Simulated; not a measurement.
# CSO: relaxation and properties, part 2 of 3

This session takes CSO and sets out to find the equilibrium cell and see whether it has a gap, which orbitals make up the states near it and how charge is shared.

DFT r2SCAN, scalar-relativistic, plane waves, PAW.

## (4) Full relaxation

Contents of input.yaml:

```yaml
crystal:
  lattice:
    - [2.6530844171, -3.1748430501, 0.014351357]
    - [2.6530844171, 3.1748430501, 0.014351357]
    - [-0.9268821167, 0.0, 3.9880328122]
  atoms:
    - { symbol: C, position: [0.5810080142, 0.5810080142, 0.2499419266] }
    - { symbol: S, position: [0.317967658, 0.317967658, 0.9897242073] }
    - { symbol: O, position: [0.7768353278, 0.7768353278, 0.4436128661] }
basis:
  ecutwfc: 500
kpoints:
  mp_grid: { grid: [6, 6, 6] }
hamiltonian:
  xc: r2scan
scf:
  occupations: { method: gaussian, width: 0.02 }
output:
  forces: true
  stress: true
  eigenvalues: true
relax:
  adjacent_minimum: "off"
  f_tol: 0.005
  max_steps: 80
  cell: { stress_tol: 0.05 }
```

Launch:

```
dft run input.yaml --threads 1 --pin off --max-ram 2560MiB --backend cpu --events-out ev --progress --plain --runs-dir out
```

Log:

```text
Warning: RAYON_NUM_THREADS=1 ignored (pool sized by the plan → 1); use --threads N
[... 11 set-up lines as earlier in the session ...]
Crystal: 3 atoms, lattice volume = 67.268 Å³
Basis set: ecut = 500 eV, 1721 PW (Γ), exchange–correlation on 128×128×120 points (64 copies of the dense FFT grid, shifted against one another)
Bands: 12, of which v1, the nominal top of the filled ones, is band 8 counted from 1 (7 counted from 0)
[... 1 set-up line as earlier in the session ...]
Space group: Cm (ITA 8), of the structure as read, at distance tolerance 4.1e-5 Å
k-points: 68 of 216 (time reversal used)
[... 13 set-up lines as earlier in the session ...]
SCF iter   1: F=—  HF=-1725.082443 eV  |F-HF|=—  |Δ(HF+E_count)|=         —  Δρ=9.99e-3  dr2=9.09e-2  dr2_τ=3.29e-1  ethr=1.77e-3  ⟨swp⟩=6.0  Hψ=5953  notcnv=0
preconditioner: auto → none  [insulator: Δε(μ)=5.324 eV  Ē_g=12.299 eV  σ=0.020 eV  W_gap=1.00  n_scr=12 (ndim 8)  ℏωp=16.9 eV  f_vac=0.135  D(μ)=0.00/eV (n_scr^D=0)  ε∞_Penn≈2.9]
SCF iter   2: F=—  HF=-1725.088823 eV  |F-HF|=—  |Δ(HF+E_count)|=   6.38e-3  Δρ=6.25e-3  dr2=3.17e-2  dr2_τ=6.71e-3  ethr=5.68e-4  ⟨swp⟩=3.4  Hψ=2225  notcnv=0
SCF iter   3: F=—  HF=-1725.080283 eV  |F-HF|=—  |Δ(HF+E_count)|=   8.54e-3  Δρ=2.15e-3  dr2=1.28e-3  dr2_τ=9.86e-5  ethr=1.98e-4  ⟨swp⟩=2.0  Hψ=1496  notcnv=0
SCF iter   4: F=—  HF=-1725.078768 eV  |F-HF|=—  |Δ(HF+E_count)|=   1.52e-3  Δρ=6.64e-4  dr2=2.57e-4  dr2_τ=2.60e-5  ethr=8.01e-6  ⟨swp⟩=2.8  Hψ=1596  notcnv=0
SCF iter   5: F=—  HF=-1725.078706 eV  |F-HF|=—  |Δ(HF+E_count)|=   6.18e-5  Δρ=3.60e-4  dr2=7.94e-5  dr2_τ=1.10e-5  ethr=1.61e-6  ⟨swp⟩=2.5  Hψ=1420  notcnv=0
SCF iter   6: F=—  HF=-1725.078688 eV  |F-HF|=—  |Δ(HF+E_count)|=   1.85e-5  Δρ=1.27e-4  dr2=8.37e-6  dr2_τ=3.60e-7  ethr=4.96e-7  ⟨swp⟩=1.7  Hψ=1114  notcnv=0
SCF iter   7: F=—  HF=-1725.078686 eV  |F-HF|=—  |Δ(HF+E_count)|=   2.08e-6  Δρ=2.97e-5  dr2=4.53e-7  dr2_τ=1.73e-8  ethr=5.23e-8  ⟨swp⟩=2.0  Hψ=1263  notcnv=0
SCF iter   8: F=-1725.078686 eV  HF=-1725.078686 eV  |F-HF|=4.55e-10  |Δ(HF+E_count)|=   4.69e-8  Δρ=4.00e-6  dr2=6.46e-9  dr2_τ=4.45e-10  ethr=6.25e-10  ⟨swp⟩=6.0  Hψ=4151  notcnv=0
SCF 1 converged in 8 iterations: F = -1725.078686 eV  dr2 = 6.46e-9
relax step   1: F+E_penalty+E_count = -1725.07868557 eV  Δ(F+E_penalty+E_count) = +0.000e0 eV  max|allowed force component| = 2.101e-2 eV/Å  Δτ_max = 0.0000 Å  P = +0.023 GPa  Ω = 67.268 Å³  (8 SCF iters, dr2 threshold 1.00e-7 eV, accepted)
Crystal: 3 atoms, lattice volume = 67.403 Å³
Basis set: ecut = 500 eV, 1725 PW (Γ), exchange–correlation on 128×128×120 points (64 copies of the dense FFT grid, shifted against one another)
[... 2 set-up lines as earlier in the session ...]
iter 1 solved again at ethr=1.31e-6 eV; its pass at ethr=3.10e-3 eV (dr2=2.10e-4 eV) is discarded
SCF iter   1: F=—  HF=-1725.076990 eV  |F-HF|=—  |Δ(HF+E_count)|=         —  Δρ=9.59e-4  dr2=2.64e-4  dr2_τ=6.04e-3  ethr=1.31e-6  ⟨swp⟩=3.0  Hψ=6643  notcnv=0
preconditioner: auto → none  [insulator: Δε(μ)=5.251 eV  Ē_g=12.292 eV  σ=0.020 eV  W_gap=1.00  n_scr=12 (ndim 8)  ℏωp=16.9 eV  f_vac=0.124  D(μ)=0.00/eV (n_scr^D=0)  ε∞_Penn≈2.9]
SCF iter   2: F=—  HF=-1725.078732 eV  |F-HF|=—  |Δ(HF+E_count)|=   1.74e-3  Δρ=5.21e-4  dr2=7.30e-5  dr2_τ=4.12e-6  ethr=1.31e-6  ⟨swp⟩=2.0  Hψ=1632  notcnv=0
SCF iter   3: F=—  HF=-1725.078750 eV  |F-HF|=—  |Δ(HF+E_count)|=   1.82e-5  Δρ=2.83e-4  dr2=6.02e-5  dr2_τ=5.72e-6  ethr=4.56e-7  ⟨swp⟩=2.0  Hψ=1360  notcnv=0
SCF iter   4: F=—  HF=-1725.078735 eV  |F-HF|=—  |Δ(HF+E_count)|=   1.47e-5  Δρ=6.52e-5  dr2=2.23e-6  dr2_τ=1.61e-7  ethr=3.76e-7  ⟨swp⟩=2.5  Hψ=1274  notcnv=0
SCF iter   5: F=—  HF=-1725.078735 eV  |F-HF|=—  |Δ(HF+E_count)|=   1.30e-7  Δρ=2.86e-5  dr2=2.38e-7  dr2_τ=1.81e-8  ethr=1.39e-8  ⟨swp⟩=2.0  Hψ=1209  notcnv=0
SCF iter   6: F=—  HF=-1725.078735 eV  |F-HF|=—  |Δ(HF+E_count)|=   7.95e-8  Δρ=1.86e-5  dr2=2.86e-7  dr2_τ=2.18e-8  ethr=1.49e-9  ⟨swp⟩=2.0  Hψ=1358  notcnv=0
SCF iter   7: F=-1725.078735 eV  HF=-1725.078735 eV  |F-HF|=1.00e-9  |Δ(HF+E_count)|=   5.73e-8  Δρ=3.29e-6  dr2=4.60e-9  dr2_τ=3.53e-10  ethr=1.95e-10  ⟨swp⟩=3.1  Hψ=3436  notcnv=0
SCF 2 converged in 7 iterations: F = -1725.078735 eV  dr2 = 4.60e-9
relax step   2: F+E_penalty+E_count = -1725.07873538 eV  Δ(F+E_penalty+E_count) = -4.980e-5 eV  max|allowed force component| = 9.668e-3 eV/Å  Δτ_max = 0.0125 Å  P = +0.013 GPa  Ω = 67.403 Å³  energy of the carried Pulay correction = -2.915e-5 eV  (7 SCF iters, dr2 threshold 3.12e-8 eV, accepted)
Crystal: 3 atoms, lattice volume = 67.530 Å³
iter 1 solved again at ethr=3.41e-7 eV; its pass at ethr=3.10e-3 eV (dr2=5.46e-5 eV) is discarded
SCF iter   1: F=—  HF=-1725.078226 eV  |F-HF|=—  |Δ(HF+E_count)|=         —  Δρ=4.28e-4  dr2=5.54e-5  dr2_τ=1.57e-3  ethr=3.41e-7  ⟨swp⟩=3.0  Hψ=6489  notcnv=0
preconditioner: auto → none  [insulator: Δε(μ)=5.263 eV  Ē_g=12.292 eV  σ=0.020 eV  W_gap=1.00  n_scr=12 (ndim 8)  ℏωp=16.9 eV  f_vac=0.126  D(μ)=0.00/eV (n_scr^D=0)  ε∞_Penn≈2.9]
SCF iter   2: F=—  HF=-1725.078840 eV  |F-HF|=—  |Δ(HF+E_count)|=   6.14e-4  Δρ=2.41e-4  dr2=1.76e-5  dr2_τ=1.21e-6  ethr=3.41e-7  ⟨swp⟩=2.0  Hψ=1632  notcnv=0
SCF iter   3: F=—  HF=-1725.078844 eV  |F-HF|=—  |Δ(HF+E_count)|=   4.35e-6  Δρ=1.33e-4  dr2=1.32e-5  dr2_τ=1.41e-6  ethr=1.10e-7  ⟨swp⟩=2.0  Hψ=1360  notcnv=0
SCF iter   4: F=—  HF=-1725.078842 eV  |F-HF|=—  |Δ(HF+E_count)|=   2.57e-6  Δρ=2.93e-5  dr2=4.81e-7  dr2_τ=4.34e-8  ethr=8.27e-8  ⟨swp⟩=2.5  Hψ=1248  notcnv=0
SCF iter   5: F=—  HF=-1725.078841 eV  |F-HF|=—  |Δ(HF+E_count)|=   6.83e-7  Δρ=1.41e-5  dr2=7.05e-8  dr2_τ=5.15e-9  ethr=3.00e-9  ⟨swp⟩=2.0  Hψ=1218  notcnv=0
SCF iter   6: F=—  HF=-1725.078841 eV  |F-HF|=—  |Δ(HF+E_count)|=   1.75e-8  Δρ=1.03e-5  dr2=8.58e-8  dr2_τ=6.93e-9  ethr=4.41e-10  ⟨swp⟩=2.0  Hψ=1358  notcnv=0
SCF iter   7: F=-1725.078841 eV  HF=-1725.078841 eV  |F-HF|=1.04e-10  |Δ(HF+E_count)|=   1.54e-8  Δρ=1.57e-6  dr2=9.73e-10  dr2_τ=7.45e-11  ethr=7.66e-11  ⟨swp⟩=3.0  Hψ=3425  notcnv=0
SCF 3 converged in 7 iterations: F = -1725.078841 eV  dr2 = 9.73e-10
relax step   3: F+E_penalty+E_count = -1725.07884113 eV  Δ(F+E_penalty+E_count) = -1.058e-4 eV  max|allowed force component| = 2.926e-3 eV/Å  Δτ_max = 0.0063 Å  P = +0.009 GPa  Ω = 67.530 Å³  energy of the carried Pulay correction = -5.647e-5 eV  (7 SCF iters, dr2 threshold 1.23e-8 eV, accepted)
Crystal: 3 atoms, lattice volume = 67.907 Å³
iter 1 solved again at ethr=1.87e-6 eV; its pass at ethr=3.10e-3 eV (dr2=3.00e-4 eV) is discarded
SCF iter   1: F=—  HF=-1725.073850 eV  |F-HF|=—  |Δ(HF+E_count)|=         —  Δρ=8.97e-4  dr2=2.69e-4  dr2_τ=7.04e-3  ethr=1.87e-6  ⟨swp⟩=2.0  Hψ=6755  notcnv=0
preconditioner: auto → none  [insulator: Δε(μ)=5.284 eV  Ē_g=12.282 eV  σ=0.020 eV  W_gap=1.00  n_scr=12 (ndim 8)  ℏωp=16.9 eV  f_vac=0.130  D(μ)=0.00/eV (n_scr^D=0)  ε∞_Penn≈2.9]
SCF iter   2: F=—  HF=-1725.078944 eV  |F-HF|=—  |Δ(HF+E_count)|=   5.09e-3  Δρ=5.15e-4  dr2=8.90e-5  dr2_τ=7.53e-6  ethr=1.68e-6  ⟨swp⟩=2.0  Hψ=1632  notcnv=0
SCF iter   3: F=—  HF=-1725.078958 eV  |F-HF|=—  |Δ(HF+E_count)|=   1.46e-5  Δρ=2.49e-4  dr2=2.63e-5  dr2_τ=3.40e-6  ethr=5.56e-7  ⟨swp⟩=2.3  Hψ=1298  notcnv=0
SCF iter   4: F=—  HF=-1725.078958 eV  |F-HF|=—  |Δ(HF+E_count)|=   5.57e-7  Δρ=6.03e-5  dr2=2.11e-6  dr2_τ=2.31e-7  ethr=1.64e-7  ⟨swp⟩=2.3  Hψ=1339  notcnv=0
SCF iter   5: F=—  HF=-1725.078959 eV  |F-HF|=—  |Δ(HF+E_count)|=   9.70e-7  Δρ=3.49e-5  dr2=7.05e-7  dr2_τ=6.86e-8  ethr=1.32e-8  ⟨swp⟩=2.0  Hψ=1306  notcnv=0
SCF iter   6: F=—  HF=-1725.078959 eV  |F-HF|=—  |Δ(HF+E_count)|=   9.70e-8  Δρ=1.12e-5  dr2=4.48e-8  dr2_τ=9.75e-9  ethr=4.41e-9  ⟨swp⟩=2.3  Hψ=1387  notcnv=0
SCF iter   7: F=—  HF=-1725.078959 eV  |F-HF|=—  |Δ(HF+E_count)|=   1.94e-8  Δρ=5.25e-6  dr2=8.85e-9  dr2_τ=5.17e-10  ethr=5.34e-11  ⟨swp⟩=5.0  Hψ=3132  notcnv=0
SCF iter   8: F=-1725.078959 eV  HF=-1725.078959 eV  |F-HF|=2.91e-10  |Δ(HF+E_count)|=   5.57e-9  Δρ=1.57e-6  dr2=8.99e-10  dr2_τ=4.97e-11  ethr=5.34e-11  ⟨swp⟩=4.8  Hψ=2798  notcnv=0
SCF 4 converged in 8 iterations: F = -1725.078959 eV  dr2 = 8.99e-10
relax step   4: F+E_penalty+E_count = -1725.07895882 eV  Δ(F+E_penalty+E_count) = -1.177e-4 eV  max|allowed force component| = 1.229e-2 eV/Å  Δτ_max = 0.0127 Å  P = -0.017 GPa  Ω = 67.907 Å³  energy of the carried Pulay correction = -1.375e-4 eV  (8 SCF iters, dr2 threshold 8.55e-9 eV, accepted)
Crystal: 3 atoms, lattice volume = 67.938 Å³
Basis set: ecut = 500 eV, 1729 PW (Γ), exchange–correlation on 128×128×120 points (64 copies of the dense FFT grid, shifted against one another)
iter 1 solved again at ethr=8.93e-8 eV; its pass at ethr=3.10e-3 eV (dr2=1.43e-5 eV) is discarded
SCF iter   1: F=—  HF=-1725.078778 eV  |F-HF|=—  |Δ(HF+E_count)|=         —  Δρ=1.48e-4  dr2=5.33e-6  dr2_τ=1.69e-4  ethr=8.93e-8  ⟨swp⟩=3.1  Hψ=6655  notcnv=0
preconditioner: auto → none  [insulator: Δε(μ)=5.288 eV  Ē_g=12.288 eV  σ=0.020 eV  W_gap=1.00  n_scr=12 (ndim 8)  ℏωp=16.9 eV  f_vac=0.128  D(μ)=0.00/eV (n_scr^D=0)  ε∞_Penn≈2.9]
SCF iter   2: F=—  HF=-1725.078974 eV  |F-HF|=—  |Δ(HF+E_count)|=   1.96e-4  Δρ=8.65e-5  dr2=2.14e-6  dr2_τ=1.78e-7  ethr=3.33e-8  ⟨swp⟩=2.0  Hψ=1630  notcnv=0
SCF iter   3: F=—  HF=-1725.078976 eV  |F-HF|=—  |Δ(HF+E_count)|=   1.90e-6  Δρ=3.50e-5  dr2=7.92e-7  dr2_τ=7.68e-8  ethr=1.34e-8  ⟨swp⟩=2.3  Hψ=1378  notcnv=0
SCF iter   4: F=—  HF=-1725.078975 eV  |F-HF|=—  |Δ(HF+E_count)|=   4.34e-8  Δρ=1.20e-5  dr2=8.86e-8  dr2_τ=7.65e-9  ethr=4.95e-9  ⟨swp⟩=2.4  Hψ=1362  notcnv=0
SCF iter   5: F=-1725.078976 eV  HF=-1725.078976 eV  |F-HF|=6.82e-10  |Δ(HF+E_count)|=   2.26e-8  Δρ=3.76e-6  dr2=5.90e-9  dr2_τ=5.08e-10  ethr=5.90e-11  ⟨swp⟩=4.0  Hψ=3841  notcnv=0
SCF 5 converged in 5 iterations: F = -1725.078976 eV  dr2 = 5.90e-9
relax step   5: F+E_penalty+E_count = -1725.07897551 eV  Δ(F+E_penalty+E_count) = -1.669e-5 eV  max|allowed force component| = 8.074e-3 eV/Å  Δτ_max = 0.0017 Å  P = -0.017 GPa  Ω = 67.938 Å³  energy of the carried Pulay correction = -1.441e-4 eV  (5 SCF iters, dr2 threshold 9.43e-9 eV, accepted)
Crystal: 3 atoms, lattice volume = 67.870 Å³
iter 1 solved again at ethr=7.44e-8 eV; its pass at ethr=3.10e-3 eV (dr2=1.19e-5 eV) is discarded
SCF iter   1: F=—  HF=-1725.078882 eV  |F-HF|=—  |Δ(HF+E_count)|=         —  Δρ=1.20e-4  dr2=4.87e-6  dr2_τ=7.51e-5  ethr=7.44e-8  ⟨swp⟩=3.0  Hψ=6540  notcnv=0
preconditioner: auto → none  [insulator: Δε(μ)=5.287 eV  Ē_g=12.292 eV  σ=0.020 eV  W_gap=1.00  n_scr=12 (ndim 8)  ℏωp=16.9 eV  f_vac=0.128  D(μ)=0.00/eV (n_scr^D=0)  ε∞_Penn≈2.9]
SCF iter   2: F=—  HF=-1725.079003 eV  |F-HF|=—  |Δ(HF+E_count)|=   1.21e-4  Δρ=6.88e-5  dr2=1.62e-6  dr2_τ=1.55e-7  ethr=3.04e-8  ⟨swp⟩=2.0  Hψ=1627  notcnv=0
SCF iter   3: F=—  HF=-1725.079004 eV  |F-HF|=—  |Δ(HF+E_count)|=   9.48e-7  Δρ=3.56e-5  dr2=4.79e-7  dr2_τ=5.96e-8  ethr=1.01e-8  ⟨swp⟩=2.9  Hψ=1443  notcnv=0
SCF iter   4: F=—  HF=-1725.079004 eV  |F-HF|=—  |Δ(HF+E_count)|=   1.98e-7  Δρ=9.18e-6  dr2=4.47e-8  dr2_τ=9.25e-9  ethr=3.00e-9  ⟨swp⟩=3.0  Hψ=1620  notcnv=0
SCF iter   5: F=—  HF=-1725.079004 eV  |F-HF|=—  |Δ(HF+E_count)|=   1.21e-8  Δρ=3.01e-6  dr2=5.77e-9  dr2_τ=4.91e-10  ethr=2.80e-10  ⟨swp⟩=2.0  Hψ=1268  notcnv=0
SCF iter   6: F=-1725.079004 eV  HF=-1725.079004 eV  |F-HF|=1.34e-9  |Δ(HF+E_count)|=  3.58e-10  Δρ=1.77e-6  dr2=2.08e-9  dr2_τ=2.28e-10  ethr=2.55e-11  ⟨swp⟩=5.0  Hψ=3109  notcnv=0
SCF 6 converged in 6 iterations: F = -1725.079004 eV  dr2 = 2.08e-9
relax step   6: F+E_penalty+E_count = -1725.07900427 eV  Δ(F+E_penalty+E_count) = -2.876e-5 eV  max|allowed force component| = 4.986e-4 eV/Å  Δτ_max = 0.0009 Å  P = -0.010 GPa  Ω = 67.870 Å³  energy of the carried Pulay correction = -1.297e-4 eV  (6 SCF iters, dr2 threshold 4.07e-9 eV, accepted)
Basis set: ecut = 500 eV, 1729 PW (Γ), exchange–correlation on 128×128×128 points (64 copies of the dense FFT grid, shifted against one another)
[... 1 set-up line as earlier in the session ...]
iter 1 solved again at ethr=1.96e-6 eV; its pass at ethr=3.10e-3 eV (dr2=3.13e-4 eV) is discarded
SCF iter   1: F=—  HF=-1725.079029 eV  |F-HF|=—  |Δ(HF+E_count)|=         —  Δρ=7.65e-5  dr2=1.42e-7  dr2_τ=2.91e-7  ethr=1.96e-6  ⟨swp⟩=3.1  Hψ=8279  notcnv=0
eigensolver tolerance schedule: the retry pair's looser diagonalisation over-reported the residual by 2208.14 of it (diagonalisation noise at an unbounded share of the residual, at the tolerance the schedule requests for it); recorded, not acted on — ethr = c·dr2/N_el stays at c = 1.0e-1
preconditioner: auto → none  [insulator: Δε(μ)=5.286 eV  Ē_g=12.290 eV  σ=0.020 eV  W_gap=1.00  n_scr=12 (ndim 8)  ℏωp=16.9 eV  f_vac=0.128  D(μ)=0.00/eV (n_scr^D=0)  ε∞_Penn≈2.9]
SCF iter   2: F=—  HF=-1725.079141 eV  |F-HF|=—  |Δ(HF+E_count)|=   1.13e-4  Δρ=3.83e-5  dr2=3.58e-8  dr2_τ=6.29e-7  ethr=8.87e-10  ⟨swp⟩=3.2  Hψ=1599  notcnv=0
SCF iter   3: F=—  HF=-1725.079146 eV  |F-HF|=—  |Δ(HF+E_count)|=   4.70e-6  Δρ=1.21e-5  dr2=4.61e-9  dr2_τ=6.21e-8  ethr=2.24e-10  ⟨swp⟩=2.0  Hψ=1360  notcnv=0
SCF iter   4: F=—  HF=-1725.079147 eV  |F-HF|=—  |Δ(HF+E_count)|=   5.29e-7  Δρ=2.86e-6  dr2=6.12e-9  dr2_τ=6.22e-10  ethr=2.88e-11  ⟨swp⟩=2.0  Hψ=1360  notcnv=0
SCF iter   5: F=—  HF=-1725.079147 eV  |F-HF|=—  |Δ(HF+E_count)|=  4.19e-10  Δρ=5.80e-7  dr2=1.11e-10  dr2_τ=3.35e-11  ethr=2.88e-11  ⟨swp⟩=2.3  Hψ=1386  notcnv=0
SCF iter   6: F=—  HF=-1725.079147 eV  |F-HF|=—  |Δ(HF+E_count)|=  2.04e-10  Δρ=2.06e-7  dr2=3.03e-11  dr2_τ=3.39e-12  ethr=1.00e-12  ⟨swp⟩=7.0  Hψ=4022  notcnv=0
SCF iter   7: F=-1725.079147 eV  HF=-1725.079147 eV  |F-HF|=2.73e-12  |Δ(HF+E_count)|=  1.82e-12  Δρ=5.82e-8  dr2=1.22e-12  dr2_τ=2.86e-13  ethr=1.00e-12  ⟨swp⟩=6.0  Hψ=3678  notcnv=0
SCF 7 converged in 7 iterations: F = -1725.079147 eV  dr2 = 1.22e-12
relax step   7: F+E_penalty+E_count = -1725.07914671 eV  Δ(F+E_penalty+E_count) = -1.424e-4 eV  max|allowed force component| = 5.870e-4 eV/Å  Δτ_max = 0.0000 Å  P = -0.010 GPa  Ω = 67.870 Å³  stress off target by 1.46e-2 GPa  SCF on the basis re-selected at this cell (its energy is not comparable with the rows above)  (7 SCF iters)
basis re-selected at this cell: Δ(F+E_penalty+E_count) = -1.424e-4 eV, ΔP = -0.000 GPa vs the last step (what re-selecting the basis moved, of the pressure what is left beyond the Pulay correction that the steps carried, after the strain that the cell walked since its last selection, with what the two solves' SCF thresholds leave and, on support functions, any second-order correction that the steps lacked; it is no measure of the basis error at this ecutwfc). The dense FFT grid was sized anew with the basis: this SCF ran on 32×32×32 points, the steps before it on 32×32×30, so part of this shift can come from that change (see relax.cell in the input reference). This SCF's stress stands 1.46e-2 GPa from its target on what of the cell is left free (relax.cell.stress_tol is 5.00e-2 GPa) and its largest allowed force component is 5.87e-4 eV/Å (relax.f_tol is 5.00e-3 eV/Å): within both
SCF converged after 7 iterations
Free energy (F): -1725.079147 eV
Harris-Foulkes:  -1725.079147 eV  (|F-HF|=2.73e-12)
Internal energy: -1725.079147 eV  (E = F + TS)
E sigma→0 (E₀):  -1725.079147 eV
Fermi energy:    1.317800 eV
--- Per-component energies (eV) ---
  E_band       = -137.682694
  E_kinetic    = 365.641415
  E_local      = -985.385139  (includes V_loc(G=0)·N_el)
  E_nonlocal   = 104.532093
  E_hartree    = 335.416010
  E_xc         = -207.683137
  E_vxc        = -260.837412  (∫ρ·V_xc dr)
  E_paw        = -870.367010  (= ΣΔE_a)
  E_vpaw       = -48.789388  (= ΣTr[D̂ρ^β])
  E_aug_tail   = 0.001015  (compensation charges beyond the density's cutoff)
  E_vtau       = 16.322695  (kinetic-family band-sum trace: ∫τ·v_τ [+ j·A + Jᵃ·Aᵃ] dr)
  E_ewald      = -467.067912
  E_core_change = -0.166481  (= ΣΔE_core)
  E_smearing   = -0.000000  (= −TS)
  E_closure    = -0.000000  (closes the sum)
  Σ components = -1725.079147   (vs F -1725.079147, Δ=0.00e0)
--- Forces (eV/Å), atoms counted from 1 ---
  atom   1  C      0.00023810    -0.00000000    -0.00008805
  atom   2  S      0.00034905     0.00000000     0.00048620
  atom   3  O     -0.00058693     0.00000000    -0.00041245
  max |Σ_I F_I| component: 1.43e-5 eV/Å
--- Stress (GPa, compression-positive) ---
       -0.009658       0.000000      -0.000285
        0.000000      -0.014562       0.000000
       -0.000286       0.000000      -0.005987
  P = ⅓ Tr σ = -0.0101 GPa (-0.101 kbar)
--- Band table (eV; the first three rows and the last of 68) ---
  k-point 0: bands = ["-24.0013", "-15.4791", "-8.3198", "-5.7958", "-5.7941", "-5.5987", "-1.5200", "-1.5164", "3.9609", "3.9630", "5.0013", "7.9456"]
  k-point 1: bands = ["-23.9981", "-15.4751", "-8.2296", "-5.9346", "-5.8001", "-5.6851", "-1.6237", "-1.4728", "3.9936", "4.1131", "5.5182", "7.9118"]
  k-point 2: bands = ["-23.9917", "-15.4669", "-8.0072", "-6.2835", "-5.8206", "-5.8086", "-1.8200", "-1.3763", "4.0577", "4.4976", "6.6584", "7.8649"]
  k-point 67: bands = ["-23.9704", "-15.3536", "-7.9750", "-6.2290", "-6.2269", "-6.1481", "-1.9889", "-1.9852", "4.9464", "4.9486", "6.6651", "9.0647"]
--- Relaxed structure (6 steps of the walk, 6 accepted, 1 SCFs on fresh bases) ---
  F+E_penalty+E_count = -1725.07914671 eV   max|allowed force component| = 5.870e-4 eV/Å   (the final SCF, on the basis selected at the relaxed cell)
  cell:  # Å, volume = 67.8705 Å³
    - [2.6878204966380936, -3.147820506513853, -0.009707731542411219]
    - [2.6878204966380936, 3.147820506513853, -0.009707731542411212]
    - [-0.9753250831930435, 5.857618002655875e-18, 4.01441317845404]
  atoms:
    - { symbol: C, position: [0.5809599747884115, 0.5809599747884115, 0.2501070584718982] }
    - { symbol: S, position: [0.318820437589425, 0.318820437589425, 0.988081348169421] }
    - { symbol: O, position: [0.7760305876221633, 0.7760305876221633, 0.44509059335868045] }
```

Run time: 2.3 min. Hardware: 1 thread of Arm Neoverse V1, shared host; peak memory 0.52 GiB.

The steps of the relaxation:

```
step  energy from step 1 (eV/cell)  largest force component (eV/Å)  pressure (GPa)  volume (Å³)
   1                        0.0000                          0.0210            0.02        67.27
   2                        0.0000                          0.0097            0.01        67.40
   3                       -0.0002                          0.0029            0.01        67.53
   4                       -0.0003                          0.0123           -0.02        67.91
   5                       -0.0003                          0.0081           -0.02        67.94
   6                       -0.0003                          0.0005           -0.01        67.87
   7                       -0.0005                          0.0006           -0.01        67.87
```

Step 1 is the start. Step 7 repeats the geometry before it on a plane-wave basis chosen anew for that cell, so its energy need not be comparable with the rows above.

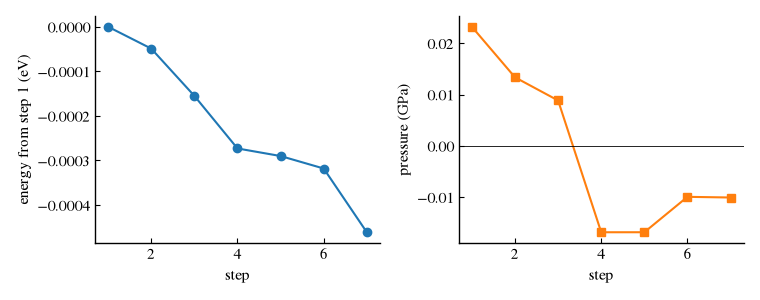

Energy and pressure along the relaxation.

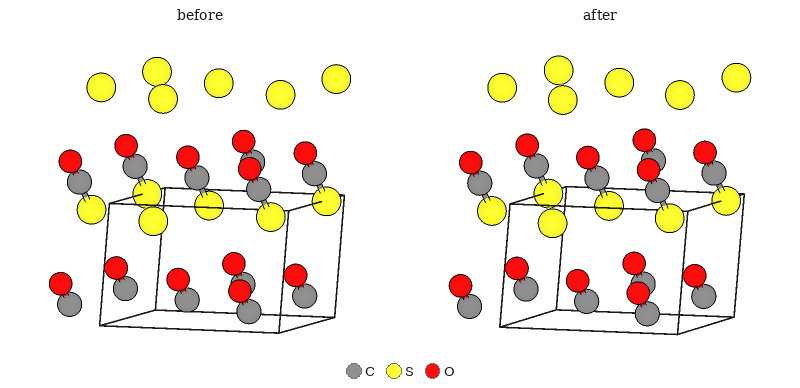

The structure before (left) and after (right) the relaxation, drawn at the same scale. The change is too small to see at this scale.

Lengths and angles in the start's conventional setting:

|  | before | after | change |
| --- | --- | --- | --- |
| a (Å) | 5.306 | 5.376 | +1.3 % |
| b (Å) | 6.350 | 6.296 | -0.9 % |
| c (Å) | 4.094 | 4.131 | +0.9 % |
| β (°) | 102.77 | 103.86 | +1.1 % |
| volume (Å³/atom) | 22.42 | 22.62 | +0.9 % |
| shortest distance (Å) | 1.159 | 1.159 | 0.0 % |
| space group (0.01 Å) | Cm | R3m | changed |

The run keeps the 2 symmetry operations of the start, so it could not have lowered the symmetry.

[end of part 2 of 3]
